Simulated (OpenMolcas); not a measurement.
Single-point calculation, with input and output: C2H3Si (part 3 of 3)

C2H3Si, multiplicity 4; MC-PDFT (ftBLYP)/cc-pVDZ-DK (OpenMolcas 26.06). The geometry is that of the parent species in another charge or spin state. The geometry comes from this level: PBE0-D4/def2-TZVP. The settings are looser than a standard set-up, so the numbers are not reference values.

Geometry of the input (Å):
```
C  1.0197  -1.3023  0.5350
C  0.3760  -0.3545  0.1457
Si -0.4445  1.1369  -0.4495
H  1.5754  -2.1444  0.8794
H  -1.1376  0.8946  -1.7388
H  -1.3469  1.7056  0.5818
```

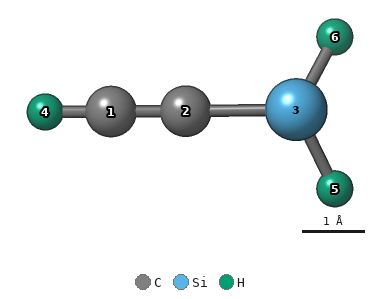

**Figure 1.** The structure as given in the input (ball-and-stick view, seen on its broad side; atoms are numbered from 1 in the order of the input).

Log, continued:
```
      Cholesky decomposition                     On
      Type of calculation                        MC-PDFT
      On-Top Functional                          FT:BLYP
      Exchange scaling factor                    1.00
      Correlation scaling factor                 1.00
      Wave function energy weight                0.25
--

      Numerical integration parameters
      --------------------------------
      Radial quadrature type:                         MHL
      Size of radial grid:                            75
      Lebedev angular grid:                           29
      Angular grid pruned with the crowding factor:  3.00E+00
                                 and fading factor:  6.00E+00
      Screening threshold for integral computation:   1.00E-11
      Radial quadrature accuracy:                     1.00E-25
      Maximum batch size:                             128
      AO values are stored on disk

++    DFT functional specifications:
      ------------------------------
      Using Libxc version: 6.2.2
      Please cite the following reference:
      S. Lehtola, C. Steigemann, M. J.T. Oliveira, and M. A.L. Marques.,  SoftwareX 7, 1–5 (2018) doi:10.1016/j.softx.2017.11.002

      * Becke 88
        - A. D. Becke.,  Phys. Rev. A 38, 3098 (1988) doi:10.1103/PhysRevA.38.3098
      * Lee, Yang & Parr
        - C. Lee, W. Yang, and R. G. Parr.,  Phys. Rev. B 37, 785 (1988) doi:10.1103/PhysRevB.37.785
        - B. Miehlich, A. Savin, H. Stoll, and H. Preuss.,  Chem. Phys. Lett. 157, 200 (1989) doi:10.1016/0009-2614(89)87234-3
--
   File JOBOLD not found -- use JOBIPH.
      The MO-coefficients are taken from the file:
      JOBIPH
 Reference MC-SCF energies taken from JOBIPH

++    MC-PDFT RESULTS, STATE 0001
      ---------------------------

      MCSCF reference energy                                             -366.05249886

      Integrated total density:                                                 29.000
      Integrated alpha density before functional transformation:                16.000
      Integrated  beta density before functional transformation:                13.000
      Integrated alpha density  after functional transformation:                17.608
      Integrated  beta density  after functional transformation:                11.392
      Integrated alpha tau     before functional transformation:                 0.000
      Integrated  beta tau     before functional transformation:                 0.000
      Integrated alpha tau      after functional transformation:                 0.000
      Integrated  beta tau      after functional transformation:                 0.000
      NOTE:
      Densities after transformation are intermediate quantities
      and should not be interpreted as real spin densities

      Exchange energy scaling factor                                          1.000000
      Correlation energy scaling factor                                       1.000000

      Integrated alpha exchange energy                                      -19.148496
      Integrated beta  exchange energy                                      -12.859347
      Integrated  correlation   energy                                       -0.995558

      Nuclear Repulsion energy                                             75.76256093
      CASSCF contribution energy                                         -334.10271187
      On-top energy                                                       -33.00340091

      Information for hybrid PDFT:
      Wave function percentage (Lambda*100)                                      25.00
      Wave function energy                                                -91.51312472
      PDFT energy                                                        -275.32958459

      Total MCPDFT energy for state   1                                  -366.84270930
--

::    MCPDFT root number  1 Total energy:   -366.84270930

--- Stop Module: mcpdft /rc=_RC_ALL_IS_WELL_ ---
--- Module mcpdft spent 1 second ---

.##################.
.# Happy landing! #.
.##################.

    Timing: Wall=7.05 User=5.92 System=0.99
```

Results in brief:

```json
{"quantity": "outcome", "value": "converged"}
{"quantity": "total energy", "value": "−366.842709 hartree"}
{"quantity": "basis functions", "value": "61"}
{"quantity": "dipole moment", "value": "1.06 debye"}
{"quantity": "wall time", "value": "7.5 s"}
{"quantity": "peak memory", "value": "0.079 GiB"}
```

Notes:

Settings noted for this run: partner set to other spin (from base). These settings are looser than, or depart from, a standard set-up, so the numbers are not reference values for this system. Also noted for this run: basis set made for a relativistic Hamiltonian, run without one.

Hardware: one thread of AMD EPYC 7R43 (Zen 3). The host was shared with other jobs.
